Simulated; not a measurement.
## Electronic structure of CeO2 in real space

```
CELL_PARAMETERS angstrom
5.40730 0.00000 0.00000
0.00000 5.40730 0.00000
0.00000 0.00000 5.40730
ATOMIC_POSITIONS crystal
Ce 0.00000 0.00000 0.00000
Ce 0.50000 0.50000 0.00000
Ce 0.50000 0.00000 0.50000
Ce 0.00000 0.50000 0.50000
O 0.75000 0.25000 0.25000
O 0.25000 0.75000 0.25000
O 0.25000 0.25000 0.75000
O 0.75000 0.75000 0.75000
O 0.25000 0.25000 0.25000
O 0.75000 0.75000 0.25000
O 0.75000 0.25000 0.75000
O 0.25000 0.75000 0.75000
```

Space group Fm-3m; computed pressure about 3 GPa in this cell; the SCF solution may not be the lowest one; no Hubbard U on the f states and no spin–orbit coupling; the program warned that a starting moment wasn't kept; spin-polarised, but the moments vanished.

Method: Kohn-Sham DFT of a periodic cell, r2SCAN, built-in PAW.

In a PAW calculation such maps are meaningful between the atoms, not at the nuclei.

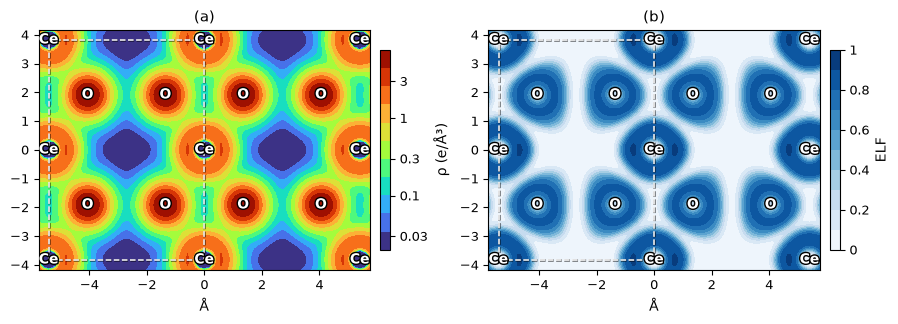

Figure 1. (a) valence electron density; (b) electron localisation function on the (101) plane of the conventional cell.

> What does the map show?

- The plane passes through Ce and O nuclei.
- Ce–O (2.34 Å): ρ at the midpoint is about 0.54 e/Å³; the ELF peaks at about 0.80 in the valence shell of O, 0.6 Å from its nucleus, and drops to about 0.20 between the two atoms: no localised pair shows between them.
- Between the atoms the lowest density in this plane is 0.02 e/Å³.
- The features right at Ce lie inside the PAW spheres, where the map follows smoothed inner orbitals and isn't to be read closely.

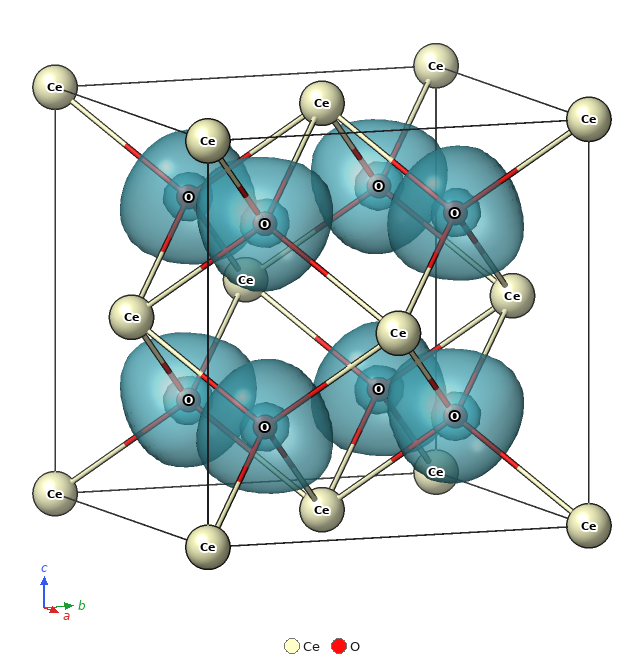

Figure 2. Isosurface of the ELF at 0.65 (cyan), seen slightly off an axis. Core shells and regions of very low density are left out. Sticks mark near contacts.

> Where are the electrons localised?

The ELF exceeds this value in eight regions wrapped around O (the valence shell of each), counted in one cell of 12 atoms. Regions shared between cells count once.

Run time: a run of the r2SCAN band structure behind this (3 atoms in its input) took 20 s on one thread of Intel Xeon at 2.3 GHz, with a peak memory of 0.5 GiB. The command was `dft run input.yaml --threads 1 --pin off --max-ram 3584MiB --backend cpu --events-out ev --progress --plain --runs-dir out`. The host was shared, so the time is rough. The program was a development build.
